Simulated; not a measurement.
# C₂H₅BrSi: single points with varied inputs

How do the results and run time of C₂H₅BrSi respond when the settings are drawn wide?

Computed with an electronic-structure code, Gaussian basis. Level: the settings change from run to run.

**1. The relaxed structure**

The structure was relaxed beforehand with PBE0-D4 in a triple-zeta def2 set.

9 atoms, charge 0, spin multiplicity 1.

Atoms are counted from 1 here; the program's logs count them from 0.

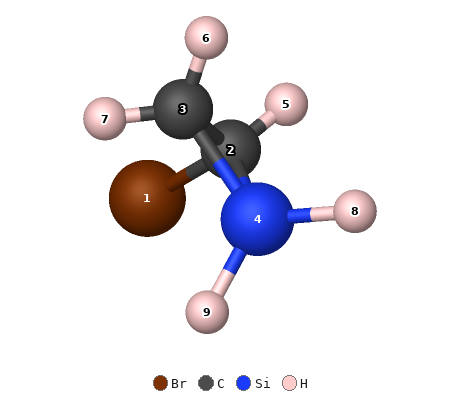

The structure; bromine brown, carbon dark grey, silicon blue, hydrogen pink; atoms are numbered from 1 in the order of the file.

**2. wB97M-V/pcseg-2**

in.yaml

```yaml
crystal:
  periodic: [false, false, false]
  atoms:
    - {symbol: Br, position_ang: [-2.315354, 0.394830, 0.844811]}
    - {symbol: C, position_ang: [-0.771507, 0.311419, -0.295129]}
    - {symbol: C, position_ang: [0.572356, 0.734697, 0.302952]}
    - {symbol: Si, position_ang: [0.472798, -1.052770, -0.179541]}
    - {symbol: H, position_ang: [-1.013157, 0.741072, -1.260268]}
    - {symbol: H, position_ang: [1.140957, 1.461103, -0.269186]}
    - {symbol: H, position_ang: [0.565423, 0.948776, 1.367187]}
    - {symbol: H, position_ang: [1.121658, -1.530312, -1.418441]}
    - {symbol: H, position_ang: [0.315325, -2.055115, 0.890514]}
basis:
  gaussian: {orbitals: pcseg-2}
hamiltonian: {xc: {name: wB97M-V}}
```

Command:

```sh
> dft run in.yaml --threads 4 --pin off --events-out ev --progress --plain --max-ram 10444MiB
```

The log of the run:

```text
Functional definition: wB97M-V
  name "wB97M-V"
  cite "Mardirossian & Head-Gordon, J. Chem. Phys. 144, 214110 (2016) doi:10.1063/1.4952647"
  cite "Becke, J. Chem. Phys. 107, 8554 (1997) doi:10.1063/1.475007"
  cite "Vydrov & Van Voorhis, J. Chem. Phys. 133, 244103 (2010) doi:10.1063/1.3521275"
  # Of w^i u^j: cxij and so on, Table III.
  parameter omega = 0.3/bohr
  parameter cx = 0.15
  parameter cx01 = 1.007
  parameter cx10 = 0.259
  parameter css00 = 0.443
  parameter css04 = -1.437
  parameter css10 = -4.535
  parameter css20 = -3.390
  parameter css43 = 4.278
  parameter cos00 = 1.000
  parameter cos10 = 1.358
  parameter cos20 = 2.924
  parameter cos21 = -8.812
  parameter cos60 = -1.390
  parameter cos61 = 9.142
  parameter b = 6.0
  parameter c = 0.01
  gx(w, u) = 1 - cx + cx01*u + cx10*w
  gss(w, u) = css00 + css04*u^4 + css10*w + css20*w^2 + css43*w^4*u^3
  gos(w, u) = cos00 + cos10*w + (cos20 + cos21*u)*w^2 + (cos60 + cos61*u)*w^6
  exchange = spin_sum(e_x_unif_sr(omega)*gx(b97_w, b97_u_x)) + cx*exact_x_sr(omega) + exact_x_lr(omega)
  correlation = spin_sum(e_c_pw_mod_same_spin*gss(b97_w, b97_u_same))
      + integral(e_c_pw_mod_opposite_spin*gos(b97_w_opposite, b97_u_opposite)) + vv10(b, c)
1215 factors; their error is unknown
277 factors; integrals over basis functions are off by at most 1.8e-5 eV
mean field evaluation 1: about -80069.7199 eV, gradient 4.5e1 eV
mean field evaluation 2: about -80069.8919 eV, gradient 4.3e1 eV
mean field evaluation 4: about -80074.3668 eV, gradient 2.0e0 eV
mean field evaluation 8: about -80074.5695 eV, gradient 9.5e-2 eV
mean field evaluation 16: about -80074.5695 eV, gradient 4.8e-5 eV
mean field -80074.56946875 eV, -2942.6861514839 hartree, gradient 4.8e-5 eV, S^2 0.000000; 0 other end points of the search recorded, 0 dependent functions left out
reference -80074.56952615 eV, -2942.6861535932 hartree; 33, 33 occupied and 174, 174 virtual orbitals, 1215 factors
Total energy: -80074.56952615 eV, -2942.6861535932 hartree
```

Run time: 3.4 s. Hardware: 4 threads of INTEL XEON PLATINUM 8581C at 2.30GHz, shared host; peak memory 0.58 GiB.

**3. B3LYP/def2-SVP**

This run has a point charge of 2.00 e beside it, D3(BJ) dispersion, the search for lower states set to light.

in.yaml: that of step 2 with these lines changed.

```diff
@@ -13,3 +13,4 @@
 basis:
-  gaussian: {orbitals: pcseg-2}
-hamiltonian: {xc: {name: wB97M-V}}
+  gaussian: {orbitals: def2-SVP, point_charges: [{charge: 2.00, position_ang: [5.926, 0.027, 0.807]}]}
+hamiltonian: {xc: {name: B3LYP}, dispersion: d3bj}
+scf: {lower_state_search: light}
```

The command is unchanged.

The log of the run:

```text
Functional definition: B3LYP
  name "B3LYP"
  cite "Stephens, Devlin, Chabalowski & Frisch, J. Phys. Chem. 98, 11623 (1994) doi:10.1021/j100096a001"
  cite "Becke, Phys. Rev. A 38, 3098 (1988) doi:10.1103/PhysRevA.38.3098"
  cite "Lee, Yang & Parr, Phys. Rev. B 37, 785 (1988) doi:10.1103/PhysRevB.37.785"
  cite "Vosko, Wilk & Nusair, Can. J. Phys. 58, 1200 (1980) doi:10.1139/p80-159"
  parameter a0 = 0.2
  parameter ax = 0.72
  parameter ac = 0.81
  exchange = (1 - a0 - ax)*slater_x + ax*b88_x + a0*exact_x
  correlation = (1 - ac)*vwn_rpa_c + ac*lyp_c
1024 factors; integrals over basis functions are off by at most 1.1e-3 eV
mean field evaluation 1: about -80059.3241 eV, gradient 5.4e1 eV
mean field evaluation 2: about -80044.4248 eV, gradient 8.8e1 eV
mean field evaluation 4: about -80066.7686 eV, gradient 5.6e0 eV
mean field evaluation 8: about -80066.9304 eV, gradient 2.2e-1 eV
mean field evaluation 16: about -80066.9306 eV, gradient 2.6e-5 eV
mean field -80066.93055695 eV, -2942.4054266530 hartree, gradient 2.6e-5 eV, S^2 0.000000; 0 other end points of the search recorded, 0 dependent functions left out
reference -80066.93080618 eV, -2942.4054358123 hartree; 33, 33 occupied and 70, 70 virtual orbitals, 1024 factors
Total energy: -80067.33191160 eV, -2942.4201761646 hartree
```

Wall time 0.75 s (4 threads of INTEL XEON PLATINUM 8581C at 2.30GHz, shared host).

**4. revPBE0/cc-pVTZ-DK**

This run has coordinates scaled by 1.25, D3(BJ) dispersion.

in.yaml

```yaml
crystal:
  periodic: [false, false, false]
  atoms:
    - {symbol: Br, position_ang: [-2.894193, 0.493538, 1.056014]}
    - {symbol: C, position_ang: [-0.964384, 0.389274, -0.368911]}
    - {symbol: C, position_ang: [0.715445, 0.918371, 0.378690]}
    - {symbol: Si, position_ang: [0.590998, -1.315963, -0.224426]}
    - {symbol: H, position_ang: [-1.266446, 0.926339, -1.575335]}
    - {symbol: H, position_ang: [1.426196, 1.826379, -0.336483]}
    - {symbol: H, position_ang: [0.706779, 1.185969, 1.708984]}
    - {symbol: H, position_ang: [1.402073, -1.912890, -1.773052]}
    - {symbol: H, position_ang: [0.394157, -2.568894, 1.113143]}
basis:
  gaussian: {orbitals: cc-pVTZ-DK}
hamiltonian: {xc: {name: revPBE0}, dispersion: d3bj}
```

The command is unchanged.

The log of the run:

```text
Functional definition: revPBE0
  name "revPBE0"
  cite "Zhang & Yang, Phys. Rev. Lett. 80, 890 (1998) doi:10.1103/PhysRevLett.80.890"
  cite "Adamo & Barone, J. Chem. Phys. 110, 6158 (1999) doi:10.1063/1.478522"
  cite "Perdew, Burke & Ernzerhof, Phys. Rev. Lett. 77, 3865 (1996) doi:10.1103/PhysRevLett.77.3865"
  parameter a = 0.25
  parameter kappa = 1.245
  parameter beta = 0.06672455060314922
  exchange = (1 - a)*pbe_x(kappa = kappa, mu = beta*pi^2/3) + a*exact_x
  correlation = pbe_c(beta = beta)
1351 factors; their error is unknown
mean field evaluation 1: about -80952.3238 eV, gradient 3.5e1 eV
mean field evaluation 2: about -80935.1964 eV, gradient 7.6e1 eV
mean field evaluation 4: about -80955.6961 eV, gradient 1.0e1 eV
mean field evaluation 8: about -80955.9727 eV, gradient 1.2e-1 eV
mean field evaluation 16: about -80956.2887 eV, gradient 2.3e-4 eV
mean field -80956.28874742 eV, -2975.0887373241 hartree, gradient 3.5e-5 eV, S^2 0.000000; 0 other end points of the search recorded, 0 dependent functions left out
reference -80956.28879049 eV, -2975.0887389072 hartree; 33, 33 occupied and 174, 174 virtual orbitals, 1351 factors
Total energy: -80956.76151677 eV, -2975.1061112775 hartree
Relativity: scalar
```

It took 1.5 s on 4 threads of INTEL XEON PLATINUM 8581C at 2.30GHz, shared host.

**5. PBE-QIDH/ANO-RCC-VTZP**

Options: charge +1, multiplicity 2, coordinates scaled by 0.92.

in.yaml

```yaml
crystal:
  periodic: [false, false, false]
  atoms:
    - {symbol: Br, position_ang: [-2.130126, 0.363244, 0.777226]}
    - {symbol: C, position_ang: [-0.709787, 0.286506, -0.271519]}
    - {symbol: C, position_ang: [0.526568, 0.675921, 0.278716]}
    - {symbol: Si, position_ang: [0.434974, -0.968549, -0.165178]}
    - {symbol: H, position_ang: [-0.932105, 0.681786, -1.159447]}
    - {symbol: H, position_ang: [1.049680, 1.344215, -0.247651]}
    - {symbol: H, position_ang: [0.520189, 0.872874, 1.257812]}
    - {symbol: H, position_ang: [1.031925, -1.407887, -1.304966]}
    - {symbol: H, position_ang: [0.290099, -1.890706, 0.819273]}
basis:
  gaussian: {orbitals: ANO-RCC-VTZP}
total_charge: 1
magnetization: {spin_polarized: true, initial_magnetization: 1}
hamiltonian: {xc: {name: PBE-QIDH}}
```

Launched as before.

The log of the run:

```text
Functional definition: PBE-QIDH
  name "PBE-QIDH"
  cite "Brémond, Sancho-García, Pérez-Jiménez & Adamo, J. Chem. Phys. 141, 031101 (2014) doi:10.1063/1.4890314"
  cite "Perdew, Burke & Ernzerhof, Phys. Rev. Lett. 77, 3865 (1996) doi:10.1103/PhysRevLett.77.3865"
  parameter a = 3^(-1/3)
  parameter c = 1/3
  exchange = (1 - a)*pbe_x + a*exact_x
  correlation = (1 - c)*pbe_c + c*(mp2_os + mp2_ss)
1237 factors; integrals over basis functions are off by at most 1.2e-3 eV
mean field evaluation 1: about -80916.1055 eV, gradient 4.8e1 eV
mean field evaluation 2: about -80916.2032 eV, gradient 4.8e1 eV
mean field evaluation 4: about -80926.3526 eV, gradient 4.3e0 eV
mean field evaluation 8: about -80926.4857 eV, gradient 6.2e-1 eV
mean field evaluation 16: about -80926.5079 eV, gradient 2.8e-2 eV
mean field evaluation 32: about -80926.5080 eV, gradient 1.3e-5 eV
mean field -80926.50795952 eV, -2973.9943135550 hartree, gradient 3.4e-6 eV, S^2 0.761211; 2 other end points of the search recorded, 0 dependent functions left out
16 core orbitals not correlated: weight in the atoms' cores, before any rotation towards them, 1.000 or more for the frozen orbitals, at most 0.000 for the correlated occupied ones
reference -80926.50797231 eV, -2973.9943140253 hartree; 17, 16 occupied and 174, 175 virtual orbitals, 1237 factors
second order -20.31172197 eV of doubles, -0.00000000 eV of singles
Total energy: -80933.27854631 eV, -2974.2431280302 hartree
Relativity: scalar
```

Wall time 11 s (4 threads of INTEL XEON PLATINUM 8581C at 2.30GHz, shared host); peak memory 0.8 GiB.

⟨S²⟩ 0.761.

**6. revPBE0/aug-pcseg-2**

Options: multiplicity 3, atoms shaken by 0.08 Å, D3(BJ) dispersion, high accuracy.

in.yaml

```yaml
crystal:
  periodic: [false, false, false]
  atoms:
    - {symbol: Br, position_ang: [-2.273322, 0.405644, 0.798966]}
    - {symbol: C, position_ang: [-0.697014, 0.446830, -0.431622]}
    - {symbol: C, position_ang: [0.547215, 0.815765, 0.222456]}
    - {symbol: Si, position_ang: [0.474876, -1.037329, -0.153319]}
    - {symbol: H, position_ang: [-1.019023, 0.849708, -1.327788]}
    - {symbol: H, position_ang: [1.240010, 1.414920, -0.266505]}
    - {symbol: H, position_ang: [0.546419, 0.945643, 1.480883]}
    - {symbol: H, position_ang: [1.134087, -1.563179, -1.403956]}
    - {symbol: H, position_ang: [0.472953, -1.960143, 0.898817]}
basis:
  gaussian: {orbitals: aug-pcseg-2}
magnetization: {spin_polarized: true, initial_magnetization: 2}
hamiltonian: {xc: {name: revPBE0}, dispersion: d3bj}
accuracy: high
output: {forces: true}
```

Launched as before.

The log of the run:

```text
Functional definition: revPBE0
  name "revPBE0"
  cite "Zhang & Yang, Phys. Rev. Lett. 80, 890 (1998) doi:10.1103/PhysRevLett.80.890"
  cite "Adamo & Barone, J. Chem. Phys. 110, 6158 (1999) doi:10.1063/1.478522"
  cite "Perdew, Burke & Ernzerhof, Phys. Rev. Lett. 77, 3865 (1996) doi:10.1103/PhysRevLett.77.3865"
  parameter a = 0.25
  parameter kappa = 1.245
  parameter beta = 0.06672455060314922
  exchange = (1 - a)*pbe_x(kappa = kappa, mu = beta*pi^2/3) + a*exact_x
  correlation = pbe_c(beta = beta)
4678 factors; integrals over basis functions are off by at most 4.6e-9 eV
mean field evaluation 1: about -80054.2368 eV, gradient 5.3e1 eV
mean field evaluation 2: about -79990.4623 eV, gradient 1.1e2 eV
mean field evaluation 4: about -80068.3506 eV, gradient 8.6e0 eV
mean field evaluation 8: about -80068.8797 eV, gradient 7.5e-1 eV
mean field evaluation 16: about -80068.8967 eV, gradient 3.5e-2 eV
mean field evaluation 32: about -80068.8969 eV, gradient 2.1e-5 eV
mean field -80068.89688465 eV, -2942.4776878634 hartree, gradient 6.7e-8 eV, S^2 2.008125; 5 other end points of the search recorded, 0 dependent functions left out
the calculation of the forces begins
reference -80068.89689277 eV, -2942.4776881616 hartree; 34, 32 occupied and 282, 284 virtual orbitals, 4678 factors
Total energy: -80069.37106884 eV, -2942.4951138107 hartree
Atom 0 at    -2.273322     0.405644     0.798966 Å, force    -2.885673    -0.344139     2.042076 eV/Å
Atom 1 at    -0.697014     0.446830    -0.431622 Å, force     2.558692     0.702454     1.580994 eV/Å
Atom 2 at     0.547215     0.815765     0.222456 Å, force    -1.054289    -0.875484     2.889380 eV/Å
Atom 3 at     0.474876    -1.037329    -0.153319 Å, force     1.124232     0.496025    -2.201078 eV/Å
Atom 4 at    -1.019023     0.849708    -1.327788 Å, force    -0.232805     0.141377    -2.128086 eV/Å
Atom 5 at     1.240010     1.414920    -0.266505 Å, force     1.422411     1.137368    -0.784018 eV/Å
Atom 6 at     0.546419     0.945643     1.480883 Å, force    -0.256429    -0.420820    -3.191348 eV/Å
Atom 7 at     1.134087    -1.563179    -1.403956 Å, force    -0.126445     0.157536     0.491829 eV/Å
Atom 8 at     0.472953    -1.960143     0.898817 Å, force    -0.549694    -0.994318     1.300252 eV/Å
Dipole moment:     0.660109    -0.078857    -0.281760 e Å
```

Wall time 73 s (4 threads of INTEL XEON PLATINUM 8581C at 2.30GHz, shared host); peak memory 3.9 GiB.

Largest force 3.552 eV/Å, dipole 3.47 D, ⟨S²⟩ 2.008.

(Continued in part 2 of 2.)

Hardware for the timed runs behind this: 4 threads of Intel Xeon Platinum 8581C. The machines were shared with other jobs. The program was a development build.
